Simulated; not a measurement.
# X-ray emission from the valence band of 1H-TaS₂ trilayer

1H-TaS₂ trilayer; a = 3.338 Å in the plane. A PBEsol calculation by the program (a plane-wave cutoff of 420 eV and 12 × 12 × 1 k-points). Each emission line was made from the density of states around the emitting atom, broadened by 0.3 eV (Gaussian, full width) and by the core hole's lifetime, without transition matrix elements; energies count from the Fermi level, not from the core level.

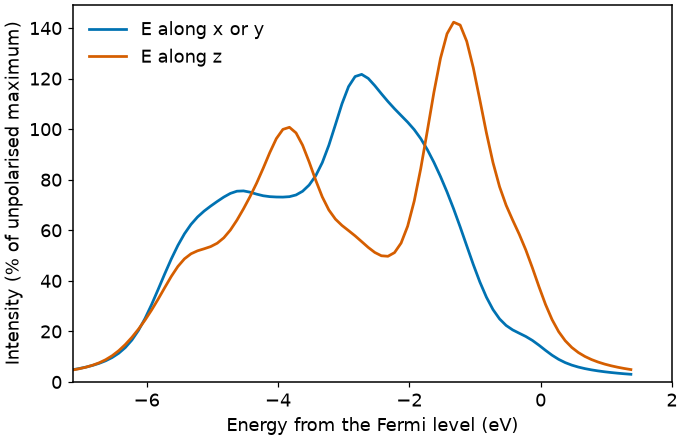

Peaks of over 60 % of a curve's maximum lie at −4.5 and −2.7 eV with E along x or y; −3.8 and −1.3 eV with E along z. The S K-beta line shows p states of S, and light polarised along an axis picks the p orbitals that point along it. The difference between the curves is the anisotropy of these orbitals in the crystal.

Spin–orbit coupling is left out; with Ta it would split and shift some states. The real material distorts into a charge-density wave below some temperature, which this small cell can't hold.

Measured cost: 2.1 min on 4 threads of Arm Neoverse V1, shared host (SCF, states at listed k-points, fields at the nuclei and DOS, PBEsol, spin-polarised, TaS2, 9 atoms, k-mesh 12×12×1, cutoff 420 eV).
